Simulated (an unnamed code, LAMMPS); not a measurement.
## Glassy 85GeO2-15Li2O (mol %) (78 atoms): a reference run and its variants

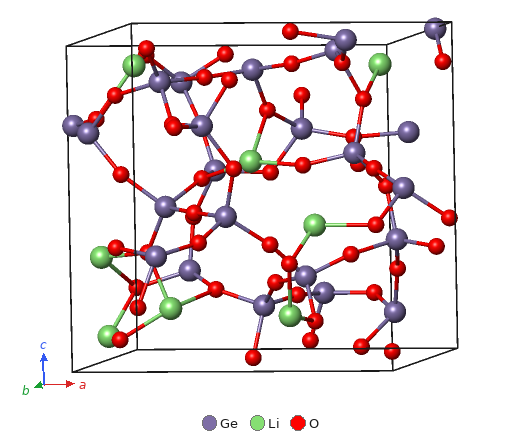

The cell (germanium purple, lithium green, oxygen red). Bonds to atoms that aren't drawn are left out. Some periodic images of atoms are drawn too.

Density of this cell: 3.64 g/cm³. The cell holds 78 atoms: 22 Ge, 8 Li and 48 O. Cell: a = 10.336 Å, b = 10.336 Å, c = 10.336 Å, α = 90.0°, β = 90.0°, γ = 90.0°. 78 atoms (22 Ge, 8 Li, 48 O) placed at random at 3.6 g/cm³, melted at 4000 K for 10 ps at fixed volume with the Morse and Coulomb pair potential with partial charges (Pedone, Malavasi, Menziani, Cormack and Segre, J. Phys. Chem. B 110, 11780 (2006)). Quenched from 4000 K to 300 K at 100 K/ps and fixed volume, held 10 ps at zero pressure.

Geometry: as built.

Reference run: Kohn-Sham DFT, PBE, PAW (set soft_2), plane waves (unnamed code), cutoff 420 eV, Γ point, fermi-dirac smearing of 0.025 eV.

- r.m.s. force component: 1.149 eV/Å
- pressure: 8.118 GPa
- gap (highest filled to lowest empty level): 0.8367 eV
- SCF cycles: 10
- time: 38 s on 4 threads of Arm Neoverse N1, shared host

**Question.** The same geometry is run again with each of these changes. How far do the results move, and how long does each run take?
- functional r2SCAN (500 eV)
- cutoff 350 eV
- functional LDA
- cutoff 250 eV

Differences are against the plane-wave reference (Kohn-Sham DFT, PBE, PAW (set soft_2), plane waves), whose r.m.s. force component is 1.15 eV/Å. Energies are set beside the reference only for runs with its functional, potentials and electron count. The program adds a Pulay correction for the finite basis to its stress, so pressure follows the cutoff otherwise than in a code without one. Times are for 4 threads of Arm Neoverse N1, shared host. The reference's time includes ELF and grids, which some other runs skip.

```tsv
run	Δ force, r.m.s. (meV/Å)	share of r.m.s. force (%)	Δ energy (meV/atom)	Δ pressure (GPa)	Δ gap (eV)	cycles	time	host memory (GiB)
reference	-	-	-	-	-	10	38 s	1.5
functional r2SCAN (500 eV)	165	14.3	-	-5.51	0.543	10	2.1 min	3.2
cutoff 350 eV	16.5	1.43	58.7	0.228	-0.0103	10	34 s	1.2
functional LDA	206	17.9	-	-7.93	-0.0802	11	35 s	1.4
cutoff 250 eV	228	19.9	1615	2.34	-0.146	11	18 s	0.89
```

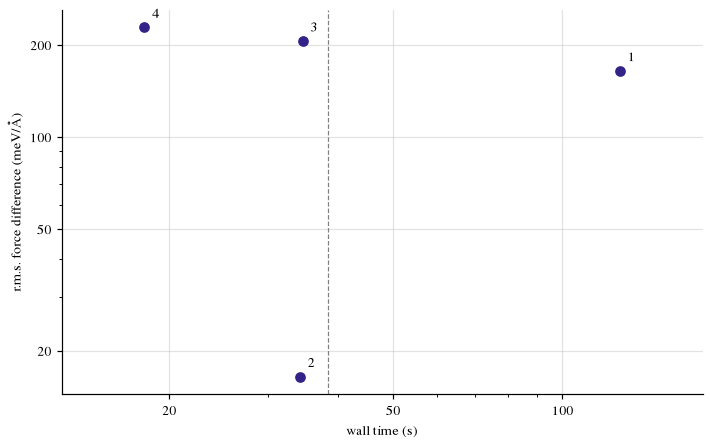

Force difference from the reference against wall time; the dashed line marks the reference's time. Points: 1 functional r2SCAN (500 eV); 2 cutoff 350 eV; 3 functional LDA; 4 cutoff 250 eV.

Among the changes of functional, dispersion, potentials or spin set against this reference, functional LDA moves the forces most, by 206 meV/Å r.m.s. (18 %). Among numerical settings the force difference runs from 16 meV/Å (cutoff 350 eV) to 228 meV/Å (cutoff 250 eV). 

[Logs are printed without paths, hosts, clocks, repeated set-up lines and the standing remarks that a program may print on its own settings, such as how far it seeks lower states.]

[Hosts, paths, dates, database ids (printed as entryN), source tags and the programs' standing remarks are cut or masked in the printed files.]
